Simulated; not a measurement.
**C: substituted relatives**

Aim: put other elements on the sites of C (C → B), relax each crystal within the symmetry of the start, and see how size, gap and stability follow.

Program: an electronic-structure code. Level of theory: DFT r2SCAN, scalar-relativistic, plane waves, PAW. These are calculated values, not measurements.

2 further runs of the same task are left out: 2 set aside as unsound or not needed. Runs told in other sessions of the task aren't counted.

**1. The starting structure**

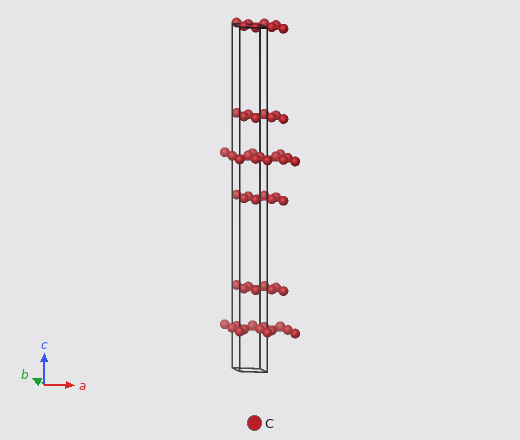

Start, viewed slightly off an axis; carbon red. 2×2×1 cells are drawn. Atoms on the faces are drawn again on the opposite ones.

As a file:

```cif
data_structure
_symmetry_space_group_name_H-M 'P6_3/mmc'
_symmetry_Int_Tables_number 194
_cell_length_a 2.4559
_cell_length_b 2.4559
_cell_length_c 29.6702
_cell_angle_alpha 90.000
_cell_angle_beta 90.000
_cell_angle_gamma 120.000
_cell_volume 154.97
loop_
_atom_site_label
_atom_site_type_symbol
_atom_site_symmetry_multiplicity
_atom_site_Wyckoff_symbol
_atom_site_fract_x
_atom_site_fract_y
_atom_site_fract_z
_atom_site_occupancy
C1 C 4 f 0.66667 0.33333 0.63121 1
C2 C 4 f 0.66667 0.33333 0.13121 1
C3 C 2 b 0.00000 0.00000 0.25000 1
C4 C 2 d 0.66667 0.33333 0.25000 1
```

It goes back to an entry of the Materials Project, which need not be the stable form.

This cell was relaxed beforehand with the same method: volume 12.91 Å³/atom, gap on the mesh 0.01 eV.

**2. Swap C → B**

B starts from the relaxed positions of C, with all lengths scaled by 1.063, a guess from tabulated radii.

**3. A first look at the start (B)**

input.yaml

```yaml
crystal:
  lattice:
    - [2.6102916005, 0.0, 0.0]
    - [-1.3051458003, 2.2605788373, 0.0]
    - [0.0, 0.0, 31.5358150393]
  atoms:
    - { symbol: B, position: [0.6666666667, 0.3333333333, 0.9968722164] }
    - { symbol: B, position: [0.6666666667, 0.3333333333, 0.4968761714] }
    - { symbol: B, position: [0.6666666667, 0.3333333333, 0.7344514427] }
    - { symbol: B, position: [0.6666666667, 0.3333333333, 0.2344554234] }
    - { symbol: B, position: [0.0, 0.0, 0.6156723512] }
    - { symbol: B, position: [0.3333333333, 0.6666666667, 0.2344514427] }
    - { symbol: B, position: [0.0, 0.0, 0.1156723512] }
    - { symbol: B, position: [0.6666666667, 0.3333333333, 0.6156723849] }
    - { symbol: B, position: [0.3333333333, 0.6666666667, 0.7344554234] }
    - { symbol: B, position: [0.3333333333, 0.6666666667, 0.1156723849] }
    - { symbol: B, position: [0.3333333333, 0.6666666667, 0.4968722164] }
    - { symbol: B, position: [0.3333333333, 0.6666666667, 0.9968761714] }
basis:
  ecutwfc: 500
kpoints:
  mp_grid: { grid: [6, 6, 1] }
hamiltonian:
  xc: r2scan
scf:
  occupations: { method: gaussian, width: 0.1 }
output:
  forces: true
  stress: true
  eigenvalues: true
```

Launch:

```
$ dft run input.yaml --threads 2 --pin off --max-ram 5120MiB --backend cpu --events-out ev --progress --plain --runs-dir out
```

Log (excerpt; [...] marks lines left out):

```text
Warning: the atoms were moved onto the symmetric positions of the space group found under crystal.symmetry.tolerance 1.0e-5 (fractional; no operation is sought that the atoms, as they stand in a round, miss by more than twice it, and no atom is moved by as much as it), and the run uses [...]
Warning: RAYON_NUM_THREADS=2 ignored (pool sized by the plan → 2); use --threads N
[...]
Pseudopotentials: kind: paw
Pseudopotential: B, paw, valence charge 3, recommended cutoff 500 eV (meta_gga), B.paw
Functional definition: r2SCAN
[...]
Crystal: 12 atoms, lattice volume = 186.086 Å³
Basis set: ecut = 500 eV, 4759 PW (Γ), exchange–correlation on 80×80×960 points (64 copies of the dense FFT grid, shifted against one another)
Bands: 30, of which v1, the nominal top of the filled ones, is band 18 counted from 1 (17 counted from 0)
Symmetry: 24 space group operations
[...]
SCF converged after 8 iterations
Free energy (F): -1856.592577 eV
[...]
E sigma→0 (E₀):  -1856.557702 eV
Entropy (-TS):   -0.069751 eV (-5.813 meV/atom)
Fermi energy:    0.488245 eV
[...]
--- Forces (eV/Å), atoms counted from 1 ---
  atom   1  B     -0.00000000     0.00000000    -0.00599772
  atom   2  B      0.00000000     0.00000000    -0.00513550
  atom   3  B      0.00000000     0.00000000     0.00513550
  atom   4  B      0.00000000     0.00000000     0.00599772
  atom   5  B      0.00000000     0.00000000     0.00000000
  atom   6  B     -0.00000000    -0.00000000     0.00513550
  atom   7  B     -0.00000000    -0.00000000     0.00000000
  atom   8  B     -0.00000000    -0.00000000     0.00000000
[...]
--- Stress (GPa, compression-positive) ---
       52.597660      -0.000000       0.000000
       -0.000000      52.597660       0.000000
        0.000000       0.000000       0.141893
  P = ⅓ Tr σ = 35.1124 GPa (351.124 kbar)
--- Band table (eV; the first three rows and the last of 7) ---
[... band rows left out ...]
[...]
```

It took 4.3 s on 2 threads of Intel Xeon Platinum 8488C (Sapphire Rapids), shared host; peak memory 0.86 GiB.

Read-out: pressure 35.1 GPa, largest force 0.01 eV/Å, gap on this mesh none (metal). Stress or forces are large, so a loose relaxation on a coarse mesh comes first.

(Continued in part 2 of 4.)
